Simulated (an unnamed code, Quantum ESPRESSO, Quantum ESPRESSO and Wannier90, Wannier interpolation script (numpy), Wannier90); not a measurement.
# BaHg: spin Hall conductivity from Wannier functions

How well does BaHg turn a charge current into a spin current?

Calculated with Quantum ESPRESSO and Wannier90; PBEsol, plane waves, spinors with spin–orbit coupling; Wannier interpolation.

### 1. The starting structure

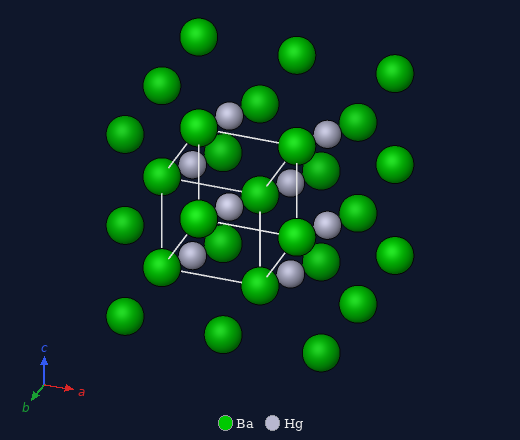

The starting structure, seen from a free direction (barium green, mercury light grey). 2×2×2 cells are drawn. Some periodic images of atoms are drawn too.

Structure file:

```cif
data_structure
_symmetry_space_group_name_H-M 'Pm-3m'
_symmetry_Int_Tables_number 221
_cell_length_a 4.1788
_cell_length_b 4.1788
_cell_length_c 4.1788
_cell_angle_alpha 90.000
_cell_angle_beta 90.000
_cell_angle_gamma 90.000
_cell_volume 72.97
loop_
_atom_site_label
_atom_site_type_symbol
_atom_site_symmetry_multiplicity
_atom_site_Wyckoff_symbol
_atom_site_fract_x
_atom_site_fract_y
_atom_site_fract_z
_atom_site_occupancy
Ba1 Ba 1 a 0.00000 0.00000 0.00000 1
Hg1 Hg 1 b 0.50000 0.50000 0.50000 1
```

The cell is taken from the Materials Project. The cell comes from a database of computed structures and need not be a phase that has been made.

### 2. Self-consistent run

A spin Hall current needs spin–orbit coupling here, so the states are spinors from the start. The run fixes the density and the energy scale for the windows of the Wannier step.

Contents of scf.in:

```
&control
  calculation = 'scf', prefix = 'w', outdir = './tmp', pseudo_dir = './pseudo'
/
&system
  ibrav = 0, nat = 2, ntyp = 2
  ecutwfc = 45
  occupations = 'smearing', smearing = 'fd', degauss = 0.003675
  nbnd = 55
  noncolin = .true., lspinorb = .true.
/
&electrons
  conv_thr = 1e-09, mixing_beta = 0.4, mixing_mode = 'TF', electron_maxstep = 100
/
CELL_PARAMETERS angstrom
 4.17876004 0.00000000 0.00000000
 0.00000000 4.17876004 0.00000000
 0.00000000 0.00000000 4.17876004
ATOMIC_SPECIES
 Ba 1.0 Ba.upf
 Hg 1.0 Hg.upf
ATOMIC_POSITIONS crystal
 Ba 0.00000000 0.00000000 0.00000000
 Hg 0.50000000 0.50000000 0.50000000
K_POINTS automatic
 5 5 5 0 0 0
```

The run is started by

```bash
> OMP_NUM_THREADS=1 mpirun -n 2 pw.x -nk 2 -in scf.in > scf.out
```

The log of the run:

```text
[excerpt: banner, timings and solver notes left out]
Program PWSCF v.7.5 starts
     bravais-lattice index     =            0
     lattice parameter (alat)  =       7.8967  a.u.
     unit-cell volume          =     492.4236 (a.u.)^3
     number of atoms/cell      =            2
     number of atomic types    =            2
     number of electrons       =        30.00
     number of Kohn-Sham states=           55
     kinetic-energy cutoff     =      45.0000  Ry
     charge density cutoff     =     180.0000  Ry
     scf convergence threshold =      1.0E-09
     mixing beta               =       0.4000
     number of iterations used =            8  TF        mixing
     Exchange-correlation= PBESOL
                           (   1   4  10   8   0   0   0)
     Non magnetic calculation with spin-orbit
     celldm(1)=   7.896712  celldm(2)=   0.000000  celldm(3)=   0.000000
     celldm(4)=   0.000000  celldm(5)=   0.000000  celldm(6)=   0.000000
     crystal axes: (cart. coord. in units of alat)
               a(1) = (   1.000000   0.000000   0.000000 )
               a(2) = (   0.000000   1.000000   0.000000 )
               a(3) = (   0.000000   0.000000   1.000000 )
     reciprocal axes: (cart. coord. in units 2 pi/alat)
               b(1) = (  1.000000  0.000000  0.000000 )
               b(2) = (  0.000000  1.000000  0.000000 )
               b(3) = (  0.000000  0.000000  1.000000 )
     PseudoPot. # 1 for Ba read from file:
     ./pseudo/Ba.upf
     Pseudo is Norm-conserving + core correction, Zval = 10.0
     Generated using ONCVPSP code by D. R. Hamann
     PseudoPot. # 2 for Hg read from file:
     ./pseudo/Hg.upf
     Pseudo is Norm-conserving + core correction, Zval = 20.0
     Generated using ONCVPSP code by D. R. Hamann
     atomic species   valence    mass     pseudopotential
     Ba               10.00     1.00000     Ba( 1.00)
     Hg               20.00     1.00000     Hg( 1.00)
     48 Sym. Ops., with inversion, found
   Cartesian axes
     site n.     atom                  positions (alat units)
         1        Ba     tau(   1) = (   0.0000000   0.0000000   0.0000000  )
         2        Hg     tau(   2) = (   0.5000000   0.5000000   0.5000000  )
     number of k points=    10  Fermi-Dirac smearing, width (Ry)=  0.0037
                       cart. coord. in units 2pi/alat
        k(    1) = (   0.0000000   0.0000000   0.0000000), wk =   0.0080000
        k(    2) = (   0.0000000   0.0000000   0.2000000), wk =   0.0480000
[... cut ...]
   -18.3400 -18.3400  -5.0294  -5.0294  -3.1267  -3.1267  -2.9013  -2.9013
     1.9670   1.9670   2.0291   2.0291   3.7462   3.7462   3.7692   3.7692
     3.8557   3.8557   5.6557   5.6557   9.2980   9.2980  10.4630  10.4630
    11.9799  11.9799  12.3054  12.3054  13.4169  13.4169  14.5741  14.5741
    15.8850  15.8850  17.6420  17.6420  17.9099  17.9099  19.1359  19.1359
    19.5307  19.5307  21.1111  21.1111  22.3680  22.3681  22.7979
          k = 0.2000 0.4000 0.4000 (  2508 PWs)   bands (ev):
  -105.0732-105.0732 -67.0769 -67.0769 -48.6763 -48.6763 -48.6762 -48.6762
   -18.3223 -18.3223  -5.0738  -5.0738  -3.1888  -3.1888  -2.9655  -2.9655
     1.9789   1.9789   2.0320   2.0320   3.7145   3.7145   3.7849   3.7849
     3.9022   3.9022   5.8531   5.8531   9.5555   9.5555  10.0185  10.0185
    11.9090  11.9090  12.4801  12.4801  13.8982  13.8982  14.0047  14.0047
    16.1749  16.1749  17.2448  17.2448  18.0971  18.0971  19.2110  19.2110
    19.5028  19.5028  21.5365  21.5365  22.6295  22.6295  22.8065
          k = 0.4000 0.4000 0.4000 (  2479 PWs)   bands (ev):
  -105.0709-105.0709 -67.0768 -67.0768 -48.6758 -48.6758 -48.6757 -48.6757
   -18.3047 -18.3047  -5.1179  -5.1179  -3.1551  -3.1551  -3.1548  -3.1548
     2.0443   2.0443   2.0753   2.0753   3.7462   3.7462   3.9246   3.9246
     3.9261   3.9261   6.4178   6.4178   8.8872   8.8872   9.3187   9.3187
    10.1822  10.1822  14.2213  14.2213  14.4678  14.4678  14.5260  14.5260
    17.3786  17.3786  17.5425  17.5425  18.4391  18.4391  19.0248  19.0248
    19.3656  19.3656  20.5910  20.5910  23.2982  23.2982  23.4596
     the Fermi energy is    10.0692 ev
!    total energy              =    -389.86194034 Ry
     estimated scf accuracy    <          2.9E-10 Ry
     smearing contrib. (-TS)   =      -0.00119800 Ry
     internal energy E=F+TS    =    -389.86074233 Ry
     The total energy is F=E-TS. E is the sum of the following terms:
     one-electron contribution =    -214.02542653 Ry
     hartree contribution      =     112.65256292 Ry
     xc contribution           =     -68.21605868 Ry
     ewald contribution        =    -220.27182004 Ry
     convergence has been achieved in  10 iterations
     XML data file, charge density, pseudopotentials, collected wavefunctions
     Called by init_run:
     Called by electrons:
     Called by c_bands:
     Called by *egterg:
     Called by h_psi:
                                        0.00s GPU  (     212 calls)
     General routines
     Parallel routines
=------------------------------------------------------------------------------=
   JOB DONE.
=------------------------------------------------------------------------------=
=------------------------------------------------------------------------------=
   JOB DONE.
=------------------------------------------------------------------------------=
```

Run time: 27 s. Hardware: 2 MPI ranks of Arm Neoverse V1, shared host; 54 s of CPU time.

Read from the output:

| Property | Result |
| --- | --- |
| Fermi energy | 10.07 eV |

The run, held to time reversal, converged; its Fermi energy lies at 10.07 eV on this program's zero.

### 3. States along a path

A path that lies mostly off the mesh serves as the test of the interpolation.

Contents of bands.in:

```
&control
  calculation = 'bands', prefix = 'w', outdir = './tmp', pseudo_dir = './pseudo', verbosity = 'low'
/
&system
  ibrav = 0, nat = 2, ntyp = 2
  ecutwfc = 45
  occupations = 'smearing', smearing = 'fd', degauss = 0.003675
  nbnd = 55
  noncolin = .true., lspinorb = .true.
/
&electrons
  conv_thr = 1e-09, mixing_beta = 0.4, mixing_mode = 'TF', electron_maxstep = 100, diago_full_acc = .true.
/
CELL_PARAMETERS angstrom
 4.17876004 0.00000000 0.00000000
 0.00000000 4.17876004 0.00000000
 0.00000000 0.00000000 4.17876004
ATOMIC_SPECIES
 Ba 1.0 Ba.upf
 Hg 1.0 Hg.upf
ATOMIC_POSITIONS crystal
 Ba 0.00000000 0.00000000 0.00000000
 Hg 0.50000000 0.50000000 0.50000000
K_POINTS crystal_b
6
 0.00000000 0.00000000 0.00000000 10
 0.00000000 0.50000000 0.00000000 10
 0.50000000 0.50000000 0.00000000 10
 0.00000000 0.00000000 0.00000000 10
 0.50000000 0.50000000 0.50000000 10
 0.00000000 0.50000000 0.00000000 10
```

The run is started by

```bash
> OMP_NUM_THREADS=1 mpirun -n 2 pw.x -nk 2 -in bands.in > bands.out
```

The log of the run:

```text
[excerpt: banner, timings and solver notes left out]
[banner, memory and clock lines left out]
     bravais-lattice index     =            0
     lattice parameter (alat)  =       7.8967  a.u.
     unit-cell volume          =     492.4236 (a.u.)^3
     number of atoms/cell      =            2
     number of atomic types    =            2
     number of electrons       =        30.00
     number of Kohn-Sham states=           55
     kinetic-energy cutoff     =      45.0000  Ry
     charge density cutoff     =     180.0000  Ry
     Exchange-correlation= PBESOL
[...]
-105.0714-105.0714 -67.0764 -67.0764 -48.6756 -48.6756 -48.6755 -48.6755
   -18.3584 -18.3584  -5.0044  -5.0044  -3.1406  -3.1406  -2.7314  -2.7314
     1.9689   1.9689   2.0469   2.0469   3.7300   3.7300   3.8369   3.8369
     3.8520   3.8520   5.8312   5.8312   8.0062   8.0062  10.9873  10.9873
    11.3780  11.3780  11.7736  11.7736  14.7566  14.7566  15.8690  15.8690
    16.6611  16.6611  17.2115  17.2115  18.3326  18.3326  19.0951  19.0951
    19.3875  19.3875  19.6191  19.6191  19.8669  19.8669  22.7935
     XML data file, pseudopotentials, collected wavefunctions
                                        0.00s GPU  (    1096 calls)
                                        0.00s GPU  (    1096 calls)
```

Run time: 96 s. Hardware: 2 MPI ranks.

### 4. Non-self-consistent run

This interface needs every point of a uniform mesh, without symmetry, and many empty states for the outer window.

Contents of nscf.in:

```
&control
  calculation = 'nscf', prefix = 'w', outdir = './tmp', pseudo_dir = './pseudo', verbosity = 'low'
/
&system
  ibrav = 0, nat = 2, ntyp = 2
  ecutwfc = 45
  occupations = 'smearing', smearing = 'fd', degauss = 0.003675
  nbnd = 90
  noncolin = .true., lspinorb = .true.
  nosym = .true., noinv = .true.
/
&electrons
  conv_thr = 1e-09, mixing_beta = 0.4, mixing_mode = 'TF', electron_maxstep = 100, diago_full_acc = .true.
/
CELL_PARAMETERS angstrom
 4.17876004 0.00000000 0.00000000
 0.00000000 4.17876004 0.00000000
 0.00000000 0.00000000 4.17876004
ATOMIC_SPECIES
 Ba 1.0 Ba.upf
 Hg 1.0 Hg.upf
ATOMIC_POSITIONS crystal
 Ba 0.00000000 0.00000000 0.00000000
 Hg 0.50000000 0.50000000 0.50000000
K_POINTS crystal
64
 0.0000000000 0.0000000000 0.0000000000 0.01562500
 0.0000000000 0.0000000000 0.2500000000 0.01562500
 0.0000000000 0.0000000000 0.5000000000 0.01562500
 ... (the rest of the uniform mesh)
```

The run is started by

```bash
> OMP_NUM_THREADS=1 mpirun -n 2 pw.x -nk 2 -in nscf.in > nscf.out
```

The log of the run:

```text
[excerpt: banner, timings and solver notes left out]
[banner, memory and clock lines left out]
     bravais-lattice index     =            0
     lattice parameter (alat)  =       7.8967  a.u.
     unit-cell volume          =     492.4236 (a.u.)^3
     number of atoms/cell      =            2
     number of atomic types    =            2
     number of electrons       =        30.00
     number of Kohn-Sham states=           90
     kinetic-energy cutoff     =      45.0000  Ry
     charge density cutoff     =     180.0000  Ry
[...]
22.6683  22.6683  24.8650  24.8650  25.2725  25.2725  25.7789  25.7789
    26.3615  26.3615  27.3383  27.3383  27.3887  27.3887  28.0868  28.0868
    29.9952  29.9952  30.0141  30.0141  31.8198  31.8198  31.9690  31.9690
    32.7395  32.7395  33.5010  33.5010  34.1152  34.1152  34.4040  34.4040
    35.3049  35.3049
     the Fermi energy is     9.9825 ev
     (compare with:    10.0692 eV, computed in scf)
     XML data file, pseudopotentials, collected wavefunctions
                                        0.00s GPU  (    1556 calls)
                                        0.00s GPU  (    1556 calls)
```

Wall time 4.2 min (2 MPI ranks).

### 5. Overlaps, projections and spin matrices

Overlaps between neighbouring points give spreads and the position operator; the spin matrices serve the spin current.

Contents of pw2wan.in:

```
&inputpp
  outdir = './tmp', prefix = 'w', seedname = 'w'
  write_mmn = .true., write_amn = .true., write_spn = .true., spn_formatted = .true.
/
```

The run is started by

```bash
> OMP_NUM_THREADS=1 mpirun -n 2 pw2wannier90.x -in pw2wan.in > pw2wannier90.out
```

The log of the run:

```text
[excerpt: banner, timings and solver notes left out]
[banner, memory and clock lines left out]
     Reading nscf_save data
     ./tmp/w.save/
     IMPORTANT: XC functional enforced from input :
     Exchange-correlation= PBESOL
                           (   1   4  10   8   0   0   0)
     Any further DFT definition will be discarded
     Please, verify this is what you really want
     Reading collected, re-writing distributed wavefunctions
      Spin CASE ( non-collinear )
  Wannier mode is: standalone
  -----------------
  *** Reading nnkp
  -----------------
[...]
0.000000    0.000000    0.000000  1  1  1    1.000000
[... cut ...]
  *** Compute  A projections
  Number of local k points =       64
  AMN calculated
  ---------------
  *** Compute  M
  ---------------
  Number of local k points =       64
  MMN calculated
  ------------------
  *** Compute  Spin
  ------------------
  Number of local k points =       64
  SPIN calculated
  *** Orbital terms are not computed
  *** SHC terms are not computed
  ----------------
  *** Write bands
  ----------------
  *** Plot info is not printed
  *** Parity info is not printed
  ------------
  *** Stop pp
  ------------
     Internal routines:
     Internal routines:
```

Elapsed: 46 s, on 2 MPI ranks.

### 6. Wannier90

The subspace is chosen for smoothness across the zone with the frozen states kept; with no localisation steps the functions are the projections of the trial orbitals on that subspace.

Contents of w.win:

```
num_wann = 36
num_bands = 74
exclude_bands = 1-16
dis_win_max = 33.8
dis_froz_max = 13.07
dis_num_iter = 100
dis_conv_tol = 1e-7
dis_mix_ratio = 0.8
num_iter = 0
conv_tol = 1e-6
conv_window = 4
num_print_cycles = 50
guiding_centres = true
spinors = true
spn_formatted = true
write_u_matrices = true
begin projections
f=0.000000,0.000000,0.000000:s;p;d
f=0.500000,0.500000,0.500000:s;p;d
end projections
begin unit_cell_cart
ang
 4.17876004 0.00000000 0.00000000
 0.00000000 4.17876004 0.00000000
 0.00000000 0.00000000 4.17876004
end unit_cell_cart
begin atoms_frac
Ba 0.00000000 0.00000000 0.00000000
Hg 0.50000000 0.50000000 0.50000000
end atoms_frac
mp_grid = 4 4 4
begin kpoints
 0.0000000000 0.0000000000 0.0000000000
 0.0000000000 0.0000000000 0.2500000000
 0.0000000000 0.0000000000 0.5000000000
 ... (the rest of the uniform mesh)
end kpoints
```

The run is started by

```bash
> OMP_NUM_THREADS=1 mpirun -n 2 wannier90.x w > wannier90.out
```

The log of the run:

```text
[excerpt: banners, tables of k-points and intermediate centres left out]
                                    SYSTEM
                                    ------
                              Lattice Vectors (Ang)
                    a_1     4.178760   0.000000   0.000000
                    a_2     0.000000   4.178760   0.000000
                    a_3     0.000000   0.000000   4.178760
                   Unit Cell Volume:      72.96966  (Ang^3)
                        Reciprocal-Space Vectors (Ang^-1)
                    b_1     1.503600   0.000000   0.000000
                    b_2     0.000000   1.503600   0.000000
                    b_3     0.000000   0.000000   1.503600
 *----------------------------------------------------------------------------*
 |   Site       Fractional Coordinate          Cartesian Coordinate (Ang)     |
 +----------------------------------------------------------------------------+
 | ba   1   0.00000   0.00000   0.00000   |    0.00000   0.00000   0.00000    |
 | hg   1   0.50000   0.50000   0.50000   |    2.08938   2.08938   2.08938    |
 *----------------------------------------------------------------------------*
                                ------------
                                K-POINT GRID
[... cut ...]
  WF centre and spread   18  ( -0.000000, -0.000000, -0.000000 )     2.41251193
  WF centre and spread   19  (  2.089380,  2.089380,  2.089380 )     1.98741167
  WF centre and spread   20  (  2.089380,  2.089380,  2.089380 )     1.98741167
  WF centre and spread   21  (  2.089380,  2.089380,  2.089380 )     2.54015136
  WF centre and spread   22  (  2.089380,  2.089380,  2.089380 )     2.54015136
  WF centre and spread   23  (  2.089380,  2.089380,  2.089380 )     2.54015741
  WF centre and spread   24  (  2.089380,  2.089380,  2.089380 )     2.54015741
  WF centre and spread   25  (  2.089380,  2.089380,  2.089380 )     2.54015741
  WF centre and spread   26  (  2.089380,  2.089380,  2.089380 )     2.54015741
  WF centre and spread   27  (  2.089380,  2.089380,  2.089380 )     0.77295066
  WF centre and spread   28  (  2.089380,  2.089380,  2.089380 )     0.77295066
  WF centre and spread   29  (  2.089380,  2.089380,  2.089380 )     0.83448556
  WF centre and spread   30  (  2.089380,  2.089380,  2.089380 )     0.83448556
  WF centre and spread   31  (  2.089380,  2.089380,  2.089380 )     0.83448556
  WF centre and spread   32  (  2.089380,  2.089380,  2.089380 )     0.83448556
  WF centre and spread   33  (  2.089380,  2.089380,  2.089380 )     0.77295067
  WF centre and spread   34  (  2.089380,  2.089380,  2.089380 )     0.77295067
  WF centre and spread   35  (  2.089380,  2.089380,  2.089380 )     0.83448567
  WF centre and spread   36  (  2.089380,  2.089380,  2.089380 )     0.83448567
  Sum of centres and spreads ( 37.608840, 37.608840, 37.608840 )    89.24516792
         Spreads (Ang^2)       Omega I      =    52.236672899
        ================       Omega D      =     0.021488105
                               Omega OD     =    36.987006911
    Final Spread (Ang^2)       Omega Total  =    89.245167915
 Writing checkpoint file w.chk... done
 *---------------------------------------------------------------------------*
 |                               PLOTTING                                    |
 *---------------------------------------------------------------------------*
 *===========================================================================*
 *===========================================================================*
 All done: wannier90 exiting
```

Wannier90's subspace iteration was stopped at its cap, which is common practice; the check of the interpolation is the first test of the model.

Numbers from this step:

```yaml
gauge_invariant_spread: 52.24 Å²
diagonal_spread: 0.02149 Å²
off_diagonal_spread: 36.99 Å²
total_spread: 89.25 Å²
```

[end of part 1 of 2]

[Logs and program files are shortened in this print: banners, set-up blocks, solver, clock and traceback lines can be left out without a mark of their own.]

[Logs are printed without paths, hosts, clocks, repeated set-up lines and the standing remarks that a program may print on its own settings, such as how far it seeks lower states.]

[Hosts, paths, dates, database ids (printed as entryN), source tags and the programs' standing remarks are cut or masked in the printed files.]

[Where a cell is said to come from a database of computed structures, the database is the Materials Project.]

[Lattice constants of own cells that a recipe calls measured were typed without a cited source.]
